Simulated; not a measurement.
# Pt: a line through a two-coordinate scan

How does the energy of Pt (P6_3/mmc, No. 194; 2 atoms in the cell) vary with amplitude of mode 2 (24i cm⁻¹), at amplitude of mode 1 (24i cm⁻¹) = −0.193 Å?

Method: DFT PBE, scalar-relativistic, plane waves, PAW.

1 further run of the same task is left out (set aside as unsound or not needed).

**1. The structure to begin with**

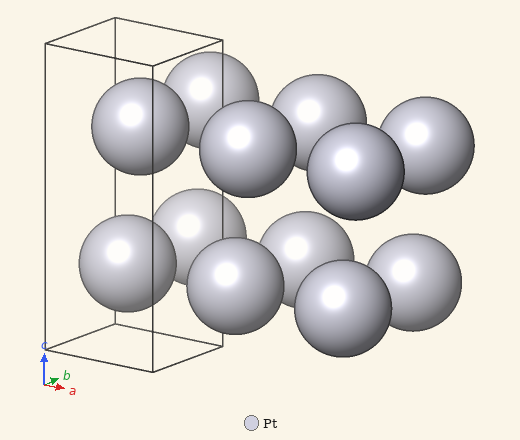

The starting structure, seen slightly off an axis (platinum light grey). 3×2×1 cells are drawn.

Coordinates:

```cif
data_structure
_symmetry_space_group_name_H-M 'P6_3/mmc'
_symmetry_Int_Tables_number 194
_cell_length_a 2.7585
_cell_length_b 2.7585
_cell_length_c 4.7814
_cell_angle_alpha 90.000
_cell_angle_beta 90.000
_cell_angle_gamma 120.000
_cell_volume 31.51
loop_
_atom_site_label
_atom_site_type_symbol
_atom_site_symmetry_multiplicity
_atom_site_Wyckoff_symbol
_atom_site_fract_x
_atom_site_fract_y
_atom_site_fract_z
_atom_site_occupancy
Pt1 Pt 2 c 0.66667 0.33333 0.75000 1
```

It goes back to an entry of the Materials Project, which need not be the stable form.

This cell was relaxed beforehand with the same method: volume 15.75 Å³/atom, gap on the mesh none (metal).

**2. What is varied**

The energy is mapped over two normal modes frozen in (zone-centre modes of the cell shown).

The axes are (1) amplitude of mode 1 (24i cm⁻¹), largest displacement: 5 values from −0.193 Å; (2) amplitude of mode 2 (24i cm⁻¹), largest displacement: 5 values from −0.193 Å.

Nothing else is relaxed (the cell and all other modes fixed). Energies count from the relaxed high-symmetry cell. Points are written as (first, second).

The modes come from a phonon run on the reference cell, made beforehand.

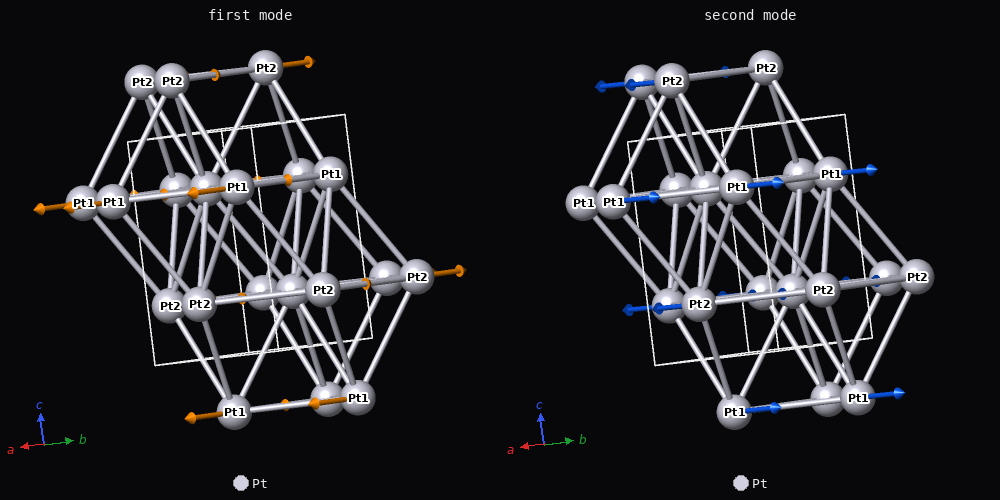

The reference structure; its two panels give the patterns of the first and the second mode as arrows.

The patterns, per unit of each coordinate (Å):

```csv
atom,x1,y1,z1,x2,y2,z2
Pt1,1.000,0.000,0.000,0.000,1.000,0.000
Pt2,-1.000,0.000,0.000,0.000,-1.000,0.000
```

**3. The run at (−0.193 Å, −0.193 Å)**

Input file input.yaml:

```yaml
crystal:
  lattice:
    - [2.7585396153, 0.0, 0.0]
    - [-1.3792698077, 2.3889653842, 0.0]
    - [0.0, 0.0, 4.7813829964]
  atoms:
    - { symbol: Pt, position: [0.5563080551, 0.2525452226, 0.75] }
    - { symbol: Pt, position: [0.4436919449, 0.7474547774, 0.25] }
basis:
  ecutwfc: 420
kpoints:
  mp_grid: { grid: [18, 18, 10] }
hamiltonian:
  xc: pbe
scf:
  occupations: { method: gaussian, width: 0.15 }
output:
  forces: true
  stress: true
  eigenvalues: true
```

Run with:

```console
> dft run input.yaml --threads 1 --pin off --max-ram 2048MiB --backend cpu --events-out ev --progress --plain --runs-dir out
```

The log of the run, shortened:

```text
Warning: RAYON_NUM_THREADS=1 ignored (pool sized by the plan → 1); use --threads N
[...]
Pseudopotentials: kind: paw
Pseudopotential: Pt, paw, valence charge 18, recommended cutoff 420 eV (normal), Pt.paw
Functional definition: PBE
[...]
Crystal: 2 atoms, lattice volume = 31.510 Å³
Basis set: ecut = 420 eV, 597 PW (Γ), exchange–correlation on 40×40×64 points (8 copies of the dense FFT grid, shifted against one another)
Bands: 22, of which v1, the nominal top of the filled ones, is band 18 counted from 1 (17 counted from 0)
Symmetry: 4 space group operations
Space group: P21/m (ITA 11), of the structure as read, at distance tolerance 3.2e-5 Å
k-points: 984 of 3240
[...]
SCF iter   1: F=—  HF=-25045.973582 eV  |F-HF|=—  |Δ(HF+E_count)|=         —  Δρ=4.50e-3  dr2=1.86e-3  ethr=1.77e-3  ⟨swp⟩=4.8  Hψ=81092  notcnv=0
[...]
SCF iter   6: F=-25045.976367 eV  HF=-25045.976367 eV  |F-HF|=2.91e-11  |Δ(HF+E_count)|=   1.64e-9  Δρ=3.30e-6  dr2=2.37e-9  ethr=1.01e-10  ⟨swp⟩=2.0  Hψ=70191  notcnv=0
[...]
SCF converged after 6 iterations
Free energy (F): -25045.976367 eV
[...]
E sigma→0 (E₀):  -25045.961443 eV
Entropy (-TS):   -0.029847 eV (-14.924 meV/atom)
Fermi energy:    22.052440 eV
[...]
--- Forces (eV/Å), atoms counted from 1 ---
  atom   1  Pt    -0.28861937     0.21643613     0.00000000
  atom   2  Pt     0.28861937    -0.21643613     0.00000000
[...]
--- Stress (GPa, compression-positive) ---
        0.106213       1.031568       0.000000
        1.031568       0.489896       0.000000
        0.000000       0.000000       3.226933
  P = ⅓ Tr σ = 1.2743 GPa (12.743 kbar)
--- Band table (eV; the first three rows and the last of 984) ---
  k-point 0: bands = ["-76.3095", "-76.2850", "-30.6719", "-30.4567", "-30.3761", "-30.3002", "-30.2829", "-30.2738", "12.3228", "14.9878", "17.4775", "18.4781", "18.9073", "19.0118", "19.2225", "19.4505", "20.7339", "21.3279", "21.4269", "22.4504", "27.0031", "37.0227"]
[...]
```

Wall time 24 s (1 thread of Arm Neoverse V1, shared host); peak memory 0.73 GiB.

Energy on the map's scale: −41 meV.

**4. Point (−0.193 Å, −0.097 Å)**

Edit input.yaml of step 3 so:

```diff
@@ -6,4 +6,4 @@
   atoms:
-    - { symbol: Pt, position: [0.5563080551, 0.2525452226, 0.75] }
-    - { symbol: Pt, position: [0.4436919449, 0.7474547774, 0.25] }
+    - { symbol: Pt, position: [0.5765050828, 0.292939278, 0.75] }
+    - { symbol: Pt, position: [0.4234949172, 0.707060722, 0.25] }
 basis:
@@ -20 +20,5 @@
   eigenvalues: true
+  write_density: true
+  write_potential: true
+  elf: true
+  volumetric_format: npy
```

Run with:

```console
> dft run input.yaml --threads 1 --pin off --max-ram 2048MiB --backend cpu --events-out ev --progress --plain --runs-dir out
```

The log of the run, shortened:

```text
Warning: RAYON_NUM_THREADS=1 ignored (pool sized by the plan → 1); use --threads N
[...]
Pseudopotentials: kind: paw
Pseudopotential: Pt, paw, valence charge 18, recommended cutoff 420 eV (normal), Pt.paw
Functional definition: PBE
[...]
Crystal: 2 atoms, lattice volume = 31.510 Å³
Basis set: ecut = 420 eV, 597 PW (Γ), exchange–correlation on 40×40×64 points (8 copies of the dense FFT grid, shifted against one another)
Bands: 22, of which v1, the nominal top of the filled ones, is band 18 counted from 1 (17 counted from 0)
Symmetry: 4 space group operations
Space group: P21/m (ITA 11), of the structure as read, at distance tolerance 3.2e-5 Å
k-points: 984 of 3240
[...]
SCF iter   1: F=—  HF=-25045.979601 eV  |F-HF|=—  |Δ(HF+E_count)|=         —  Δρ=4.71e-3  dr2=2.20e-3  ethr=1.77e-3  ⟨swp⟩=4.8  Hψ=81041  notcnv=0
[...]
SCF iter   6: F=-25045.982412 eV  HF=-25045.982412 eV  |F-HF|=4.73e-11  |Δ(HF+E_count)|=  4.26e-10  Δρ=3.98e-6  dr2=3.35e-9  ethr=1.50e-10  ⟨swp⟩=5.5  Hψ=122205  notcnv=0
[...]
SCF converged after 6 iterations
Free energy (F): -25045.982412 eV
[...]
E sigma→0 (E₀):  -25045.966503 eV
Entropy (-TS):   -0.031818 eV (-15.909 meV/atom)
Fermi energy:    22.055785 eV
[...]
--- Forces (eV/Å), atoms counted from 1 ---
  atom   1  Pt    -0.13425164    -0.14341074     0.00000000
  atom   2  Pt     0.13425164     0.14341074     0.00000000
[...]
--- Stress (GPa, compression-positive) ---
        0.861755       0.503668       0.000000
        0.503668      -0.100524       0.000000
        0.000000       0.000000       1.029961
  P = ⅓ Tr σ = 0.5971 GPa (5.971 kbar)
--- Band table (eV; the first three rows and the last of 984) ---
  k-point 0: bands = ["-76.2985", "-76.2760", "-30.6373", "-30.4443", "-30.3664", "-30.2975", "-30.2903", "-30.2645", "12.3208", "14.9708", "17.6354", "18.4810", "18.8531", "19.0341", "19.1867", "19.5051", "20.9272", "21.1987", "21.3356", "22.4455", "26.9204", "37.0053"]
[...]
```

Wall time 35 s (1 thread of Arm Neoverse V1, shared host); peak memory 0.71 GiB.

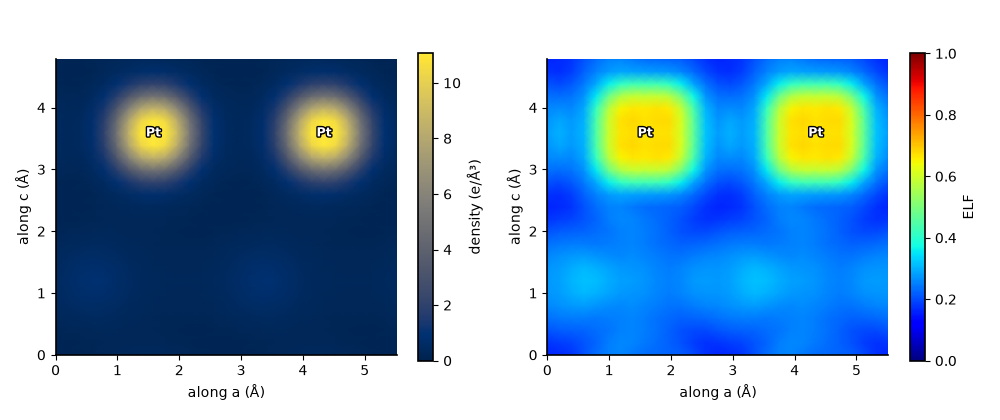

Density (left) and ELF (right) in a lattice plane of the grid's cell (edges 2.76 and 4.78 Å, at 0.293 of the third edge), which holds Pt. Only atoms in the plane are labelled. Both are smooth fields of the valence electrons: close to the nuclei they are not physical.

On the map this point reads −47 meV.

**5. The run at (−0.193 Å, 0.000 Å)**

Input file input.yaml:

```yaml
crystal:
  lattice:
    - [2.7585396153, 0.0, 0.0]
    - [-1.3792698077, 2.3889653842, 0.0]
    - [0.0, 0.0, 4.7813829964]
  atoms:
    - { symbol: Pt, position: [0.5967021104, 0.3333333333, 0.75] }
    - { symbol: Pt, position: [0.4032978896, 0.6666666667, 0.25] }
basis:
  ecutwfc: 420
kpoints:
  mp_grid: { grid: [18, 18, 10] }
hamiltonian:
  xc: pbe
scf:
  occupations: { method: gaussian, width: 0.15 }
output:
  forces: true
  stress: true
  eigenvalues: true
```

Run with:

```console
> dft run input.yaml --threads 1 --pin off --max-ram 2048MiB --backend cpu --events-out ev --progress --plain --runs-dir out
```

The log of the run, shortened:

```text
Warning: RAYON_NUM_THREADS=1 ignored (pool sized by the plan → 1); use --threads N
[...]
Pseudopotentials: kind: paw
Pseudopotential: Pt, paw, valence charge 18, recommended cutoff 420 eV (normal), Pt.paw
Functional definition: PBE
[...]
Crystal: 2 atoms, lattice volume = 31.510 Å³
Basis set: ecut = 420 eV, 597 PW (Γ), exchange–correlation on 40×40×64 points (8 copies of the dense FFT grid, shifted against one another)
Bands: 22, of which v1, the nominal top of the filled ones, is band 18 counted from 1 (17 counted from 0)
Symmetry: 4 space group operations
Space group: P21/m (ITA 11), of the structure as read, at distance tolerance 3.2e-5 Å
k-points: 984 of 3240
[...]
SCF iter   1: F=—  HF=-25045.931711 eV  |F-HF|=—  |Δ(HF+E_count)|=         —  Δρ=6.83e-3  dr2=4.46e-3  ethr=1.77e-3  ⟨swp⟩=4.8  Hψ=81021  notcnv=0
[...]
SCF iter   6: F=-25045.934029 eV  HF=-25045.934029 eV  |F-HF|=2.80e-10  |Δ(HF+E_count)|=   2.54e-9  Δρ=4.16e-6  dr2=3.37e-9  ethr=2.62e-10  ⟨swp⟩=2.3  Hψ=76628  notcnv=0
[...]
SCF converged after 6 iterations
Free energy (F): -25045.934029 eV
[...]
E sigma→0 (E₀):  -25045.917957 eV
Entropy (-TS):   -0.032144 eV (-16.072 meV/atom)
Fermi energy:    22.056113 eV
[...]
--- Forces (eV/Å), atoms counted from 1 ---
  atom   1  Pt     0.06916094    -0.30542796     0.00000000
  atom   2  Pt    -0.06916094     0.30542796     0.00000000
[...]
--- Stress (GPa, compression-positive) ---
        1.171764      -0.680625       0.000000
       -0.680625      -0.735777       0.000000
        0.000000       0.000000       3.643126
  P = ⅓ Tr σ = 1.3597 GPa (13.597 kbar)
--- Band table (eV; the first three rows and the last of 984) ---
  k-point 0: bands = ["-76.2895", "-76.2660", "-30.6311", "-30.4170", "-30.3482", "-30.3056", "-30.3036", "-30.2472", "12.3235", "14.9995", "17.6849", "18.5329", "18.8066", "18.8966", "19.2026", "19.6868", "21.0105", "21.0686", "21.3342", "22.2601", "26.9194", "37.1039"]
[...]
```

Wall time 25 s (1 thread of Arm Neoverse V1, shared host); peak memory 0.72 GiB.

On the map this point reads 1.2 meV.

**6. Grid point (−0.193 Å, 0.097 Å)**

Edit input.yaml of step 5 so:

```diff
@@ -6,4 +6,4 @@
   atoms:
-    - { symbol: Pt, position: [0.5967021104, 0.3333333333, 0.75] }
-    - { symbol: Pt, position: [0.4032978896, 0.6666666667, 0.25] }
+    - { symbol: Pt, position: [0.6168991381, 0.3737273887, 0.75] }
+    - { symbol: Pt, position: [0.3831008619, 0.6262726113, 0.25] }
 basis:
```

Run with:

```console
> dft run input.yaml --threads 1 --pin off --max-ram 2048MiB --backend cpu --events-out ev --progress --plain --runs-dir out
```

The log of the run, shortened:

```text
Warning: RAYON_NUM_THREADS=1 ignored (pool sized by the plan → 1); use --threads N
[...]
Pseudopotentials: kind: paw
Pseudopotential: Pt, paw, valence charge 18, recommended cutoff 420 eV (normal), Pt.paw
Functional definition: PBE
[...]
Crystal: 2 atoms, lattice volume = 31.510 Å³
Basis set: ecut = 420 eV, 597 PW (Γ), exchange–correlation on 40×40×64 points (8 copies of the dense FFT grid, shifted against one another)
Bands: 22, of which v1, the nominal top of the filled ones, is band 18 counted from 1 (17 counted from 0)
Symmetry: 4 space group operations
Space group: P21/m (ITA 11), of the structure as read, at distance tolerance 3.2e-5 Å
k-points: 984 of 3240
[...]
SCF iter   1: F=—  HF=-25045.879478 eV  |F-HF|=—  |Δ(HF+E_count)|=         —  Δρ=7.96e-3  dr2=5.95e-3  ethr=1.77e-3  ⟨swp⟩=4.8  Hψ=81317  notcnv=0
[...]
SCF iter   6: F=-25045.881410 eV  HF=-25045.881410 eV  |F-HF|=1.67e-10  |Δ(HF+E_count)|=   2.80e-9  Δρ=4.74e-6  dr2=4.07e-9  ethr=2.57e-10  ⟨swp⟩=2.5  Hψ=77788  notcnv=0
[...]
SCF converged after 6 iterations
Free energy (F): -25045.881410 eV
[...]
E sigma→0 (E₀):  -25045.865236 eV
Entropy (-TS):   -0.032349 eV (-16.175 meV/atom)
Fermi energy:    22.067115 eV
[...]
--- Forces (eV/Å), atoms counted from 1 ---
  atom   1  Pt     0.29831827    -0.21668556     0.00000000
  atom   2  Pt    -0.29831827     0.21668556     0.00000000
[...]
--- Stress (GPa, compression-positive) ---
        1.323057      -1.572610       0.000000
       -1.572610      -0.639551       0.000000
        0.000000       0.000000       7.697954
  P = ⅓ Tr σ = 2.7938 GPa (27.938 kbar)
--- Band table (eV; the first three rows and the last of 984) ---
  k-point 0: bands = ["-76.2886", "-76.2624", "-30.6619", "-30.3970", "-30.3347", "-30.3109", "-30.3041", "-30.2426", "12.3286", "15.0494", "17.5821", "18.5999", "18.7804", "18.8024", "19.2200", "19.8292", "20.9149", "21.1164", "21.3410", "22.0695", "26.9886", "37.2279"]
[...]
```

Run time: 26 s. Hardware: 1 thread of Arm Neoverse V1, shared host; peak memory 0.73 GiB.

Energy on the map's scale: 54 meV.

**7. Grid point (−0.193 Å, 0.193 Å)**

Edit input.yaml of step 6 so:

```diff
@@ -6,4 +6,4 @@
   atoms:
-    - { symbol: Pt, position: [0.6168991381, 0.3737273887, 0.75] }
-    - { symbol: Pt, position: [0.3831008619, 0.6262726113, 0.25] }
+    - { symbol: Pt, position: [0.6370961658, 0.4141214441, 0.75] }
+    - { symbol: Pt, position: [0.3629038342, 0.5858785559, 0.25] }
 basis:
@@ -20 +20,5 @@
   eigenvalues: true
+  write_density: true
+  write_potential: true
+  elf: true
+  volumetric_format: npy
```

Run with:

```console
> dft run input.yaml --threads 1 --pin off --max-ram 2048MiB --backend cpu --events-out ev --progress --plain --runs-dir out
```

The log of the run, shortened:

```text
Warning: RAYON_NUM_THREADS=1 ignored (pool sized by the plan → 1); use --threads N
[...]
Pseudopotentials: kind: paw
Pseudopotential: Pt, paw, valence charge 18, recommended cutoff 420 eV (normal), Pt.paw
Functional definition: PBE
[...]
Crystal: 2 atoms, lattice volume = 31.510 Å³
Basis set: ecut = 420 eV, 597 PW (Γ), exchange–correlation on 40×40×64 points (8 copies of the dense FFT grid, shifted against one another)
Bands: 22, of which v1, the nominal top of the filled ones, is band 18 counted from 1 (17 counted from 0)
Symmetry: 4 space group operations
Space group: P21/m (ITA 11), of the structure as read, at distance tolerance 3.2e-5 Å
k-points: 984 of 3240
[...]
SCF iter   1: F=—  HF=-25045.852234 eV  |F-HF|=—  |Δ(HF+E_count)|=         —  Δρ=7.40e-3  dr2=5.04e-3  ethr=1.77e-3  ⟨swp⟩=4.8  Hψ=81423  notcnv=0
[...]
SCF iter   6: F=-25045.854389 eV  HF=-25045.854389 eV  |F-HF|=1.60e-10  |Δ(HF+E_count)|=   3.65e-9  Δρ=4.04e-6  dr2=2.99e-9  ethr=1.94e-10  ⟨swp⟩=5.4  Hψ=122575  notcnv=0
the search or the solves at the SCF's close seem to have found levels that the self-consistency loop had missed (the run counts 1). By its estimate they hold under 1e-12 electrons; where the run keeps them, the occupations were computed again with them
[...]
SCF converged after 6 iterations
Free energy (F): -25045.854389 eV
[...]
E sigma→0 (E₀):  -25045.839415 eV
Entropy (-TS):   -0.029947 eV (-14.974 meV/atom)
Fermi energy:    22.077884 eV
[...]
--- Forces (eV/Å), atoms counted from 1 ---
  atom   1  Pt     0.52699712    -0.06596852     0.00000000
  atom   2  Pt    -0.52699712     0.06596852     0.00000000
[...]
--- Stress (GPa, compression-positive) ---
        0.971221      -1.621558       0.000000
       -1.621557      -0.183224       0.000000
        0.000000       0.000000      11.496758
  P = ⅓ Tr σ = 4.0949 GPa (40.949 kbar)
--- Band table (eV; the first three rows and the last of 984) ---
[... band rows left out ...]
[...]
```

Run time: 34 s. Hardware: 1 thread of Arm Neoverse V1, shared host; peak memory 0.71 GiB.

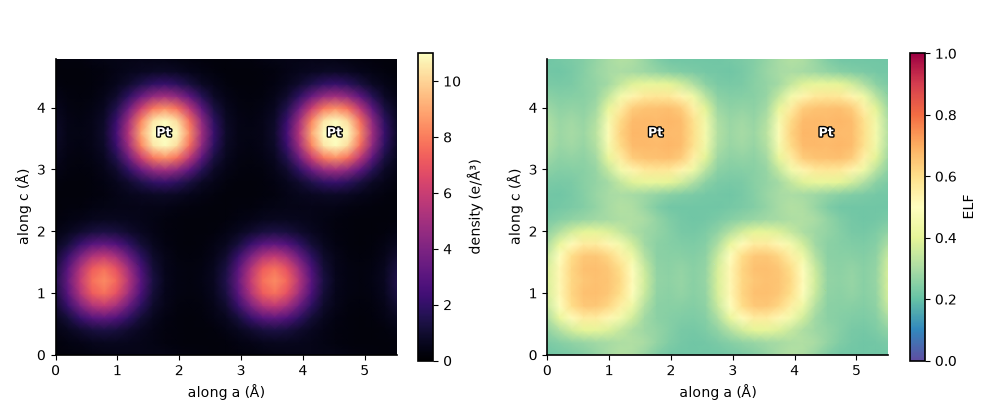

Density (left) and ELF (right) in a lattice plane of the grid's cell (edges 2.76 and 4.78 Å, at 0.414 of the third edge), which holds Pt. Only atoms in the plane are labelled. Both are smooth fields of the valence electrons: close to the nuclei they are not physical.

That is 81 meV from the zero.

**8. A run with other settings**

Input file input.yaml:

```yaml
crystal:
  lattice:
    - [2.7585396153, 0.0, 0.0]
    - [-1.3792698077, 2.3889653842, 0.0]
    - [0.0, 0.0, 4.7813829964]
  atoms:
    - { symbol: Pt, position: [0.6370961658, 0.4141214441, 0.75], spin: 2.0 }
    - { symbol: Pt, position: [0.3629038342, 0.5858785559, 0.25] }
basis:
  ecutwfc: 420
kpoints:
  mp_grid: { grid: [18, 18, 10] }
hamiltonian:
  xc: pbe
scf:
  occupations: { method: gaussian, width: 0.15 }
  max_iter: 75
output:
  forces: true
  eigenvalues: true
  stress: true
```

Run with:

```console
> dft run input.yaml --threads 1 --pin off --max-ram 2048MiB --backend cpu --events-out ev --progress --plain --runs-dir out
```

The log of the run:

```text
Error: inconsistent input (magnetization.spin_polarized): false but per-atom `spin:`, `per_species`, `initial_magnetization`, `magnetic_field`, or `spin_locking` is set
```

It took 0.01 s on 1 thread of Arm Neoverse V1, shared host; peak memory 0.11 GiB.

**9. Reading the log**

Nothing was computed: the input was turned down at the start. The line that matters: «inconsistent input (magnetization.spin_polarized): false but per-atom `spin:`, `per_species`, `initial_magnetization`, `magnetic_field`, or `spin_locking` is set»

The atoms carry spins in the input while the run has one spin channel.

Remedy: make the spin settings agree.

**10. The line in numbers**

```
amplitude of mode 2 (24i cm⁻¹), largest displacement (Å)  step  energy (meV)  slope (meV per Å)  pressure (GPa)  largest force on an atom (eV/Å)
                                                  −0.193     3           −41               −433            1.27                             0.36
                                                  −0.097     4           −47                287            0.60                             0.20
                                                   0.000     5           1.2                611            1.36                             0.31
                                                   0.097     6            54                433            2.79                             0.37
                                                   0.193     7            81                132            4.09                             0.53
```

Energies count from the relaxed high-symmetry cell. Slopes come from the forces (and the stress, where the cell changes), not from differences of energies.

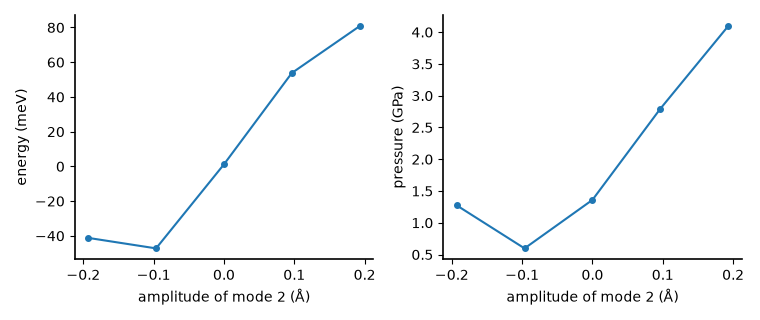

Energy and pressure along the line.

```
                                               run  outcome
step 8, run with starting moments (against step 7)  refused
```

**Reading.** The lowest point of the line is at −0.097 Å, −47 meV from the zero. Energies and slopes round the minimum, fitted together, put the minimum at −0.1375 Å, with a curvature of about 7600 meV per Å². The highest point computed, at 0.193 Å, lies 128 meV above the lowest. This is one cut through a surface in two coordinates; it holds the lowest point sampled, which need not be a minimum. The reference is no minimum along the unstable mode, and wells on the map were not tested along the other modes. The runs treat Pt without spin-orbit coupling.
